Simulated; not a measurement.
# Run report: MgMnCo5O12, field-gradient calculation (part 1 of 2)

MgMnCo5O12 (Cm, 19 atoms in the cell), computed with DFT, PBE, plane-wave PAW, default files, scalar-relativistic, spin-polarised.

The structure derives from a Materials Project entry. It belongs to a series of runs on one base structure; here: denser k-mesh and wider smearing, since the run found no gap. Figures and captions count atoms from 1; the log counts them from 0 in places.

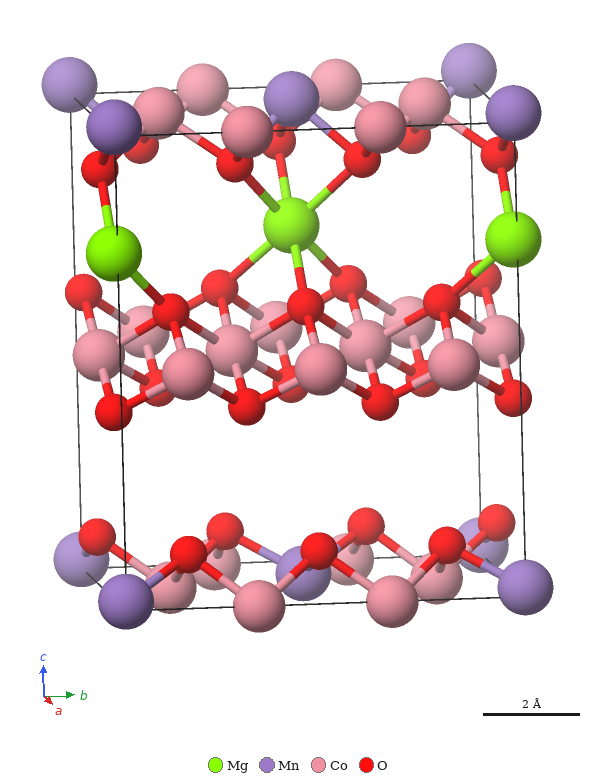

Fig. 1: The structure (ball-and-stick view of the cell 2 times as large as that of the calculation, set on its symmetry axes, seen slightly off an axis). An atom can appear more than once, as a periodic image.

### Input file
```yaml
crystal:
  lattice:
    - [2.44826696, -4.2422728996, 0.0]
    - [2.44826696, 4.2422728996, 0.0]
    - [-1.311087633, 0.0, 9.8242673598]
  atoms:
    - { symbol: Mg, position: [0.08579024, 0.08579024, 0.25459662] }
    - { symbol: Mn, position: [0.00892742, 0.00892742, 0.98138291] }
    - { symbol: Co, position: [0.15523933, 0.8208637, 0.50490786], spin: 4.0 }
    - { symbol: Co, position: [0.68136317, 0.34796779, 0.00189026], spin: 4.0 }
    - { symbol: Co, position: [0.34796779, 0.68136317, 0.00189026], spin: 4.0 }
    - { symbol: Co, position: [0.8208637, 0.15523933, 0.50490786], spin: 4.0 }
    - { symbol: Co, position: [0.48930668, 0.48930668, 0.50506271], spin: 4.0 }
    - { symbol: O, position: [0.04133906, 0.72262967, 0.10169002] }
    - { symbol: O, position: [0.34042548, 0.98752973, 0.90122082] }
    - { symbol: O, position: [0.12743435, 0.44948238, 0.40067093] }
    - { symbol: O, position: [0.44948238, 0.12743435, 0.40067093] }
    - { symbol: O, position: [0.51221965, 0.84615127, 0.59585421] }
    - { symbol: O, position: [0.17929761, 0.17929761, 0.59774583] }
    - { symbol: O, position: [0.84615127, 0.51221965, 0.59585421] }
    - { symbol: O, position: [0.72262967, 0.04133906, 0.10169002] }
    - { symbol: O, position: [0.36004915, 0.36004915, 0.10155685] }
    - { symbol: O, position: [0.98752973, 0.34042548, 0.90122082] }
    - { symbol: O, position: [0.63478809, 0.63478809, 0.9010413] }
    - { symbol: O, position: [0.80502322, 0.80502322, 0.40077557] }
magnetization:
  spin_polarized: true
kpoints:
  mp_grid: { grid: [8, 8, 4] }
scf:
  occupations: { method: fermi_dirac, width: 0.05 }
hamiltonian:
  xc: pbe
  pseudopotentials: { kind: paw }
output:
  forces: true
  stress: true
  populations: true
  efg:
    quadrupole_moments_barn: { Mg: 0.1994, Mn: 0.33, Co: 0.42, O: -0.02558 }
    contact_densities: true
```

Run on 2 threads of Intel Xeon @ 2.50GHz (Skylake/Cascade Lake), 189 GiB of memory available, shared host.

Launched with:
```bash
dft run input.yaml --threads 2 --pin off --max-ram 5120MiB --backend cpu --events-out ev --progress --plain --runs-dir out
```

### What the program printed
```
Warning: where an SCF of this run starts from atoms to list the orders of its open shells, Co (sites 2, 3, 4, 5, 6, from 0) starts with 3.00 μB on its 3d shell, in the place of the 4.00 μB that the deck gives it: its open shells can hold no more by Hund's first rule. To start from spheres of the given moment, type scf.initial_density.shell_occupations: []
Engine: dft, x86_64-unknown-linux-gnu
Pseudopotentials: kind: paw
Pseudopotential: Mg, paw, valence charge 10, recommended cutoff 420 eV (normal), Mg.paw
Pseudopotential: Mn, paw, valence charge 15, recommended cutoff 420 eV (normal), Mn.paw
Pseudopotential: Co, paw, valence charge 17, recommended cutoff 420 eV (normal), Co.paw
Pseudopotential: O, paw, valence charge 6, recommended cutoff 420 eV (normal), O.paw
Functional definition: PBE
  parameter kappa = 0.804
  parameter beta = 0.06672455060314922
  exchange = pbe_x(kappa = kappa, mu = beta*pi^2/3)
  correlation = pbe_c(beta = beta)
Crystal: 19 atoms, lattice volume = 204.074 Å³
Basis set: ecut = 420 eV, 3983 PW (Γ), exchange–correlation on 72×72×144 points (8 copies of the dense FFT grid, shifted against one another)
Bands: 122, of which v1, the nominal top of the filled ones, is band 91 counted from 1 (90 counted from 0)
Symmetry: 2 space group operations
Space group: Cm (ITA 8), of the structure as read, at distance tolerance 5.9e-5 Å
Magnetic group: BNS 8.32 (UNI 39), of the structure as read, at distance tolerance 5.9e-5 Å
k-points: 78 of 256 (time reversal used)
Non-local potential: Mg, projectors of the file, l = 0: 3, l = 1: 2, l = 2: 1
Non-local potential: Mn, projectors of the file, l = 0: 3, l = 1: 2, l = 2: 3, l = 3: 1
Non-local potential: Co, projectors of the file, l = 0: 3, l = 1: 2, l = 2: 3, l = 3: 1
Non-local potential: O, projectors of the file, l = 0: 2, l = 1: 2, l = 2: 1
PAW form: soft (Blöchl's): semilocal exchange-correlation on the pseudo side does not see the compensation charge
PAW one-centre angular grid: Mg, 110 points (default); XC on 64 Gauss nodes
PAW one-centre angular grid: Mn, 590 points (default); XC on 64 Gauss nodes
PAW one-centre angular grid: Co, 590 points (default); XC on 64 Gauss nodes
PAW one-centre angular grid: O, 110 points (default); XC on 64 Gauss nodes
Initial density: superposition of atomic densities (chi_scale 0.1, normalization cell, long waves kept (reshape's long-wave potential 0.80 eV rms))
Starting moments: Σ|m| = 20 μB on 5 of 19 sites
Initial wavefunctions: pseudopotential atomic-orbital guess
Functional: x = pbe(κ = 0.804, μ = 0.2195149727645171), c = pbe(β = 0.06672455060314922)
SCF iter   1: F=—  HF=-38255.585582 eV  |F-HF|=—  |Δ(HF+E_count)|=         —  Δρ=2.20e-1 (↑1.48e-1 ↓2.20e-1)  dr2=6.45e1  dr2_m=5.45e1  M=5.815 μB ∫|m|=6.440 μB  β_m=0.30  ethr=3.10e-3  ⟨swp⟩=6.2  Hψ=73880  notcnv=0  defer=141
Mixer restart at iter 1: flushing history
preconditioner: auto → Kerker (q_TF=auto, 2.677 Å⁻¹)  [metal: Δε(μ)=0.003 eV  Ē_g=12.582 eV  σ=0.050 eV  W_gap=0.02  n_scr=62 (ndim 8)  ℏωp=29.2 eV  f_vac=0.129  D(μ)=5.38/eV (n_scr^D=36)]
spin=Collinear: Kerker preconditioning applied to the charge; magnetization (m = ρ↑ − ρ↓) channel mixes plain (no charge-response kernel on spin).
SCF iter   2: F=—  HF=-38258.579879 eV  |F-HF|=—  |Δ(HF+E_count)|=    2.99e0  Δρ=1.33e-1 (↑1.26e-1 ↓1.33e-1)  dr2=1.48e1  dr2_m=2.93e1  M=5.978 μB ∫|m|=6.436 μB  β_m=0.55  ethr=3.10e-3  ⟨swp⟩=3.0  Hψ=40129  notcnv=0  defer=2496
SCF iter   3: F=—  HF=-38259.075347 eV  |F-HF|=—  |Δ(HF+E_count)|=   4.95e-1  Δρ=9.68e-2 (↑4.20e-2 ↓9.68e-2)  dr2=3.47e1  dr2_m=4.57e0  M=4.727 μB ∫|m|=5.250 μB  β_m=0.52  ethr=3.10e-3  ⟨swp⟩=3.0  Hψ=33043  notcnv=0  defer=2496
SCF iter   4: F=—  HF=-38256.939446 eV  |F-HF|=—  |Δ(HF+E_count)|=    2.14e0  Δρ=2.62e-2 (↑2.62e-2 ↓1.63e-2)  dr2=1.91e0  dr2_m=6.94e-1  M=3.832 μB ∫|m|=5.571 μB  β_m=0.71  ethr=3.10e-3  ⟨swp⟩=3.0  Hψ=34288  notcnv=0  defer=2496
SCF iter   5: F=—  HF=-38256.839406 eV  |F-HF|=—  |Δ(HF+E_count)|=   1.00e-1  Δρ=1.05e-2 (↑1.05e-2 ↓7.16e-3)  dr2=1.09e0  dr2_m=3.49e-2  M=3.899 μB ∫|m|=5.733 μB  β_m=0.83  ethr=1.05e-3  ⟨swp⟩=2.0  Hψ=25198  notcnv=0  defer=2496
SCF iter   6: F=—  HF=-38256.847875 eV  |F-HF|=—  |Δ(HF+E_count)|=   8.47e-3  Δρ=7.96e-3 (↑7.64e-3 ↓7.96e-3)  dr2=1.10e0  dr2_m=2.42e-2  M=3.382 μB ∫|m|=5.796 μB  β_m=0.74  ethr=5.97e-4  ⟨swp⟩=3.0  Hψ=31796  notcnv=0  defer=2496
SCF iter   7: F=—  HF=-38256.789564 eV  |F-HF|=—  |Δ(HF+E_count)|=   5.83e-2  Δρ=8.63e-3 (↑8.63e-3 ↓4.48e-3)  dr2=3.10e-1  dr2_m=4.76e-2  M=3.893 μB ∫|m|=5.876 μB  β_m=0.87  ethr=5.97e-4  ⟨swp⟩=2.0  Hψ=24026  notcnv=0  defer=2496
SCF iter   8: F=—  HF=-38256.830080 eV  |F-HF|=—  |Δ(HF+E_count)|=   4.05e-2  Δρ=4.14e-3 (↑4.12e-3 ↓4.14e-3)  dr2=3.46e-1  dr2_m=1.79e-4  M=3.863 μB ∫|m|=5.831 μB  β_m=0.79  ethr=1.70e-4  ⟨swp⟩=2.8  Hψ=33231  notcnv=0  defer=2496
SCF iter   9: F=—  HF=-38256.812113 eV  |F-HF|=—  |Δ(HF+E_count)|=   1.80e-2  Δρ=7.84e-3 (↑7.84e-3 ↓3.88e-3)  dr2=3.33e-1  dr2_m=2.18e-2  M=4.108 μB ∫|m|=5.877 μB  β_m=0.68  ethr=1.70e-4  ⟨swp⟩=2.1  Hψ=27831  notcnv=0  defer=2496
SCF iter  10: F=—  HF=-38256.802501 eV  |F-HF|=—  |Δ(HF+E_count)|=   9.61e-3  Δρ=2.26e-3 (↑2.26e-3 ↓1.58e-3)  dr2=8.42e-2  dr2_m=8.02e-4  M=4.012 μB ∫|m|=5.876 μB  β_m=0.63  ethr=1.70e-4  ⟨swp⟩=2.0  Hψ=23112  notcnv=0  defer=2496
SCF iter  11: F=—  HF=-38256.797498 eV  |F-HF|=—  |Δ(HF+E_count)|=         —  Δρ=1.25e-3 (↑1.22e-3 ↓1.25e-3)  dr2=1.59e-2  dr2_m=6.36e-4  M=3.891 μB ∫|m|=5.862 μB  β_m=0.63  ethr=4.63e-5  ⟨swp⟩=2.0  Hψ=25115  notcnv=0  defer=2496
SCF iter  12: F=—  HF=-38256.798649 eV  |F-HF|=—  |Δ(HF+E_count)|=   1.15e-3  Δρ=7.77e-4 (↑5.92e-4 ↓7.77e-4)  dr2=9.03e-3  dr2_m=2.22e-4  M=3.890 μB ∫|m|=5.864 μB  β_m=0.81  ethr=8.73e-6  ⟨swp⟩=2.0  Hψ=22490  notcnv=0  defer=2496
SCF iter  13: F=—  HF=-38256.798316 eV  |F-HF|=—  |Δ(HF+E_count)|=   3.33e-4  Δρ=3.87e-4 (↑3.87e-4 ↓2.68e-4)  dr2=3.32e-3  dr2_m=3.49e-5  M=3.875 μB ∫|m|=5.863 μB  β_m=0.80  ethr=4.96e-6  ⟨swp⟩=2.1  Hψ=23175  notcnv=0  defer=2496
SCF iter  14: F=—  HF=-38256.798151 eV  |F-HF|=—  |Δ(HF+E_count)|=   1.65e-4  Δρ=4.82e-4 (↑4.82e-4 ↓3.40e-4)  dr2=1.83e-3  dr2_m=2.45e-5  M=3.895 μB ∫|m|=5.864 μB  β_m=0.82  ethr=1.82e-6  ⟨swp⟩=2.0  Hψ=20765  notcnv=0  defer=2496
SCF iter  15: F=—  HF=-38256.798162 eV  |F-HF|=—  |Δ(HF+E_count)|=   1.05e-5  Δρ=2.09e-4 (↑2.09e-4 ↓2.05e-4)  dr2=5.93e-4  dr2_m=2.45e-6  M=3.891 μB ∫|m|=5.864 μB  β_m=0.82  ethr=1.01e-6  ⟨swp⟩=2.5  Hψ=30003  notcnv=0  defer=2496
SCF iter  16: F=—  HF=-38256.798142 eV  |F-HF|=—  |Δ(HF+E_count)|=   1.92e-5  Δρ=1.87e-4 (↑1.87e-4 ↓1.59e-4)  dr2=2.15e-4  dr2_m=2.20e-5  M=3.886 μB ∫|m|=5.864 μB  β_m=0.87  ethr=3.26e-7  ⟨swp⟩=2.0  Hψ=25323  notcnv=0  defer=2496
SCF iter  17: F=—  HF=-38256.798156 eV  |F-HF|=—  |Δ(HF+E_count)|=   1.38e-5  Δρ=1.46e-4 (↑1.46e-4 ↓1.35e-4)  dr2=1.43e-4  dr2_m=6.14e-6  M=3.888 μB ∫|m|=5.865 μB  β_m=0.77  ethr=1.18e-7  ⟨swp⟩=2.0  Hψ=21095  notcnv=0  defer=2496
SCF iter  18: F=—  HF=-38256.798158 eV  |F-HF|=—  |Δ(HF+E_count)|=   1.58e-6  Δρ=9.22e-5 (↑6.51e-5 ↓9.22e-5)  dr2=4.85e-5  dr2_m=1.32e-6  M=3.890 μB ∫|m|=5.865 μB  β_m=0.65  ethr=7.87e-8  ⟨swp⟩=2.0  Hψ=25959  notcnv=0  defer=2496
SCF iter  19: F=—  HF=-38256.798196 eV  |F-HF|=—  |Δ(HF+E_count)|=   3.85e-5  Δρ=4.47e-5 (↑3.31e-5 ↓4.47e-5)  dr2=5.48e-6  dr2_m=1.49e-6  M=3.892 μB ∫|m|=5.865 μB  β_m=0.65  ethr=2.66e-8  ⟨swp⟩=2.3  Hψ=25251  notcnv=0  defer=2496
SCF iter  20: F=—  HF=-38257.698871 eV  |F-HF|=—  |Δ(HF+E_count)|=         —  Δρ=6.28e-2 (↑6.28e-2 ↓6.28e-2)  dr2=3.19e-3  dr2_m=7.38e0  M=0.136 μB ∫|m|=5.735 μB  β_m=1.00  ethr=3.01e-9  ⟨swp⟩=2.0  Hψ=29838  notcnv=0  defer=2496
Mixer restart at iter 20: flushing history
SCF iter  21: F=—  HF=-38256.791571 eV  |F-HF|=—  |Δ(HF+E_count)|=   9.07e-1  Δρ=5.13e-3 (↑4.46e-3 ↓5.13e-3)  dr2=1.75e-3  dr2_m=4.28e-2  M=0.018 μB ∫|m|=5.887 μB  β_m=0.65  ethr=2.75e-5  ⟨swp⟩=3.0  Hψ=38131  notcnv=0  defer=2496
SCF iter  22: F=—  HF=-38256.792105 eV  |F-HF|=—  |Δ(HF+E_count)|=   5.34e-4  Δρ=2.94e-3 (↑2.94e-3 ↓1.91e-3)  dr2=2.18e-3  dr2_m=1.09e-2  M=0.012 μB ∫|m|=5.907 μB  β_m=0.82  ethr=9.61e-7  ⟨swp⟩=2.2  Hψ=35130  notcnv=0  defer=2496
SCF iter  23: F=—  HF=-38256.794389 eV  |F-HF|=—  |Δ(HF+E_count)|=   2.28e-3  Δρ=2.07e-3 (↑2.07e-3 ↓1.33e-3)  dr2=1.24e-2  dr2_m=6.81e-4  M=0.009 μB ∫|m|=5.912 μB  β_m=0.61  ethr=9.61e-7  ⟨swp⟩=2.6  Hψ=37013  notcnv=0  defer=2496
SCF iter  24: F=—  HF=-38256.792458 eV  |F-HF|=—  |Δ(HF+E_count)|=   1.93e-3  Δρ=3.68e-4 (↑3.68e-4 ↓1.35e-4)  dr2=1.27e-3  dr2_m=5.76e-5  M=0.008 μB ∫|m|=5.920 μB  β_m=0.62  ethr=9.61e-7  ⟨swp⟩=2.1  Hψ=35289  notcnv=0  defer=2496
SCF iter  25: F=—  HF=-38256.792440 eV  |F-HF|=—  |Δ(HF+E_count)|=   1.83e-5  Δρ=1.68e-4 (↑1.66e-4 ↓1.68e-4)  dr2=6.25e-4  dr2_m=9.79e-6  M=0.008 μB ∫|m|=5.919 μB  β_m=0.58  ethr=6.99e-7  ⟨swp⟩=1.0  Hψ=19355  notcnv=0  defer=2496
SCF iter  26: F=—  HF=-38256.792397 eV  |F-HF|=—  |Δ(HF+E_count)|=   4.27e-5  Δρ=1.57e-4 (↑1.57e-4 ↓7.57e-5)  dr2=3.69e-5  dr2_m=2.06e-5  M=0.008 μB ∫|m|=5.917 μB  β_m=0.79  ethr=3.44e-7  ⟨swp⟩=1.3  Hψ=19074  notcnv=0  defer=2496
SCF iter  27: F=—  HF=-38256.792416 eV  |F-HF|=—  |Δ(HF+E_count)|=         —  Δρ=1.01e-4 (↑1.01e-4 ↓2.81e-5)  dr2=2.11e-5  dr2_m=3.65e-6  M=0.008 μB ∫|m|=5.918 μB  ethr=2.03e-8  ⟨swp⟩=2.0  Hψ=31126  notcnv=0  defer=2496
Mixer restart at iter 27: flushing history
SCF iter  28: F=—  HF=-38256.798197 eV  |F-HF|=—  |Δ(HF+E_count)|=         —  Δρ=1.76e-5 (↑1.76e-5 ↓1.70e-5)  dr2=3.36e-6  dr2_m=2.83e-8  M=3.892 μB ∫|m|=5.865 μB  β_m=0.79  ethr=3.01e-9  ⟨swp⟩=3.1  Hψ=47681  notcnv=0  defer=2496
SCF iter  29: F=—  HF=-38256.798197 eV  |F-HF|=—  |Δ(HF+E_count)|=   4.95e-7  Δρ=2.83e-5 (↑2.83e-5 ↓1.72e-5)  dr2=1.64e-6  dr2_m=3.76e-7  M=3.893 μB ∫|m|=5.865 μB  β_m=0.64  ethr=1.85e-9  ⟨swp⟩=2.0  Hψ=35763  notcnv=0  defer=2496
SCF iter  30: F=—  HF=-38256.798197 eV  |F-HF|=—  |Δ(HF+E_count)|=   5.09e-8  Δρ=6.97e-6 (↑5.60e-6 ↓6.97e-6)  dr2=4.40e-7  dr2_m=2.59e-8  M=3.893 μB ∫|m|=5.865 μB  β_m=0.75  ethr=8.99e-10  ⟨swp⟩=2.0  Hψ=32977  notcnv=0  defer=2496
SCF iter  31: F=—  HF=-38256.798197 eV  |F-HF|=—  |Δ(HF+E_count)|=   1.74e-7  Δρ=1.30e-5 (↑1.30e-5 ↓1.13e-5)  dr2=7.33e-7  dr2_m=1.08e-7  M=3.893 μB ∫|m|=5.865 μB  β_m=0.62  ethr=2.42e-10  ⟨swp⟩=2.0  Hψ=28359  notcnv=0  defer=2496
SCF iter  32: F=—  HF=-38256.798197 eV  |F-HF|=—  |Δ(HF+E_count)|=   2.14e-8  Δρ=1.08e-5 (↑1.08e-5 ↓7.47e-6)  dr2=5.59e-7  dr2_m=4.58e-8  M=3.893 μB ∫|m|=5.865 μB  β_m=0.72  ethr=2.42e-10  ⟨swp⟩=2.0  Hψ=19789  notcnv=0  defer=2496
SCF iter  33: F=—  HF=-38256.798197 eV  |F-HF|=—  |Δ(HF+E_count)|=   2.25e-8  Δρ=2.17e-6 (↑1.87e-6 ↓2.17e-6)  dr2=4.60e-8  dr2_m=9.02e-10  M=3.893 μB ∫|m|=5.865 μB  β_m=0.62  ethr=2.42e-10  ⟨swp⟩=2.0  Hψ=20488  notcnv=0  defer=2496
SCF iter  34: F=-38256.798197 eV  HF=-38256.798197 eV  |F-HF|=5.85e-8  |Δ(HF+E_count)|=   1.31e-9  Δρ=3.71e-6 (↑3.02e-6 ↓3.71e-6)  dr2=7.06e-8  dr2_m=8.00e-9  M=3.893 μB ∫|m|=5.865 μB  ethr=2.53e-11  ⟨swp⟩=10.7  Hψ=86860  notcnv=0
SCF 1 converged in 34 iterations: F = -38256.798197 eV  dr2 = 7.06e-8
  greatest PAW one-centre occupation: 1.001 electrons in one spin orbital (limit 2), on the Co atom at site 5 (counted from 0), in its partial waves of l = 0
```

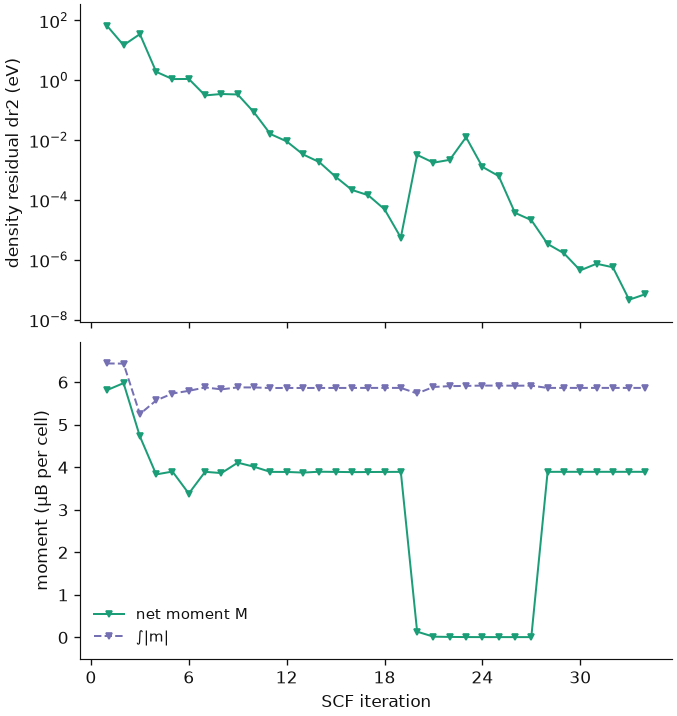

Fig. 2: Convergence of the self-consistent field: density residual dr2 and magnetic moment against the SCF iteration. The residual falls unevenly and jumps up by a factor of two or more 3 times on the way down. The net moment goes from 5.8 to 3.9 μB per cell, with excursions between 0.0 and 6.0 on the way.

```
SCF converged after 34 iterations
Magnetization: 3.8930 μB (92.9465 up, 89.0535 down)
Absolute magnetization: 5.8910 μB (∫|ρ↑−ρ↓|, with the PAW one-centre terms)
Spin contamination: 0.9106 ħ² per cell (⟨S²⟩ above its minimum at these occupations)
Per-site moments (μB) at R_I (Å): [(0.0011551785297327498, 0.876610191338208), (2.3820442338178744, 0.7831325537381878), (0.46451461398843585, 0.7656574060225846), (-0.33072428259780123, 0.7710769429658196), (-0.3307242825978009, 0.7710769429658196), (0.46451461398843563, 0.7656574060225846), (0.4644745395582887, 0.7672594118574767), (0.0013734966442603082, 0.798435241468939), (-0.023314161240031932, 0.7710769429658196), (0.03375236516547119, 0.7864662425655216), (0.03375236516547103, 0.7864662425655216), (0.10147874125426687, 0.7656574060225846), (0.04490669885134421, 0.7725780860268547), (0.10147874125426688, 0.7656574060225846), (0.0013734966442604294, 0.798435241468939), (0.0014414211135331065, 0.7985093489946199), (-0.02331416124003195, 0.7710769429658196), (-0.021984879948135746, 0.7718273464456715), (0.03318143126796271, 0.7865527461932734)]
Free energy (F): -38256.798197 eV
Harris-Foulkes:  -38256.798197 eV  (|F-HF|=5.85e-8)
Internal energy: -38256.715784 eV  (E = F + TS)
E sigma→0 (E₀):  -38256.756991 eV
Entropy (-TS):   -0.082414 eV (-4.338 meV/atom)
Fermi energy:    8.097844 eV
--- Per-component energies (eV) ---
  E_band       = -2870.111973
  E_kinetic    = 4714.646241
  E_local      = -32003.637671  (includes V_loc(G=0)·N_el)
  E_nonlocal   = 3160.148322
  E_hartree    = 13357.394946
  E_xc         = -1815.110170
  E_vxc        = -2328.237294  (∫ρ·V_xc dr)
  E_paw        = -11026.803852  (= ΣΔE_a)
  E_vpaw       = -3127.840573  (= ΣTr[D̂ρ^β])
  E_aug_tail   = 0.028488  (compensation charges beyond the density's cutoff)
  E_ewald      = -14643.382087
  E_smearing   = -0.082414  (= −TS)
  E_closure    = 0.000000  (closes the sum)
  Σ components = -38256.798197   (vs F -38256.798197, Δ=0.00e0)
--- Forces (eV/Å), atoms counted from 1 ---
  atom   1  Mg     0.00260499     0.00000000     0.08725709
  atom   2  Mn    -0.01046851     0.00000000    -0.40722289
  atom   3  Co    -0.07921973    -0.09005792     0.14521081
  atom   4  Co    -0.00228481    -0.00046876    -0.03499259
  atom   5  Co    -0.00228481     0.00046876    -0.03499259
  atom   6  Co    -0.07921973     0.09005792     0.14521081
  atom   7  Co     0.09644149    -0.00000000     0.13719836
  atom   8  O      0.09504023     0.14447693    -0.18266583
  atom   9  O     -0.23000874     0.40438952     0.35318900
  atom  10  O     -0.00191352     0.00896357     0.00079176
  atom  11  O     -0.00191352    -0.00896357     0.00079176
  atom  12  O      0.02383273    -0.04196537    -0.16297101
  atom  13  O      0.02967931     0.00000000    -0.24171937
  atom  14  O      0.02383273     0.04196537    -0.16297101
  atom  15  O      0.09504023    -0.14447693    -0.18266583
  atom  16  O     -0.15642682     0.00000000    -0.17673476
  atom  17  O     -0.23000874    -0.40438952     0.35318900
  atom  18  O      0.46405063    -0.00000000     0.36092361
  atom  19  O     -0.03678158     0.00000000     0.00336477
  max |Σ_I F_I| component: 1.91e-4 eV/Å
```

The run behind this (19 atoms in its input) took 24 min of wall time on 2 threads of Intel Xeon at 2.5 GHz (Skylake/Cascade Lake). The machine was shared with other jobs. The program was a development build.
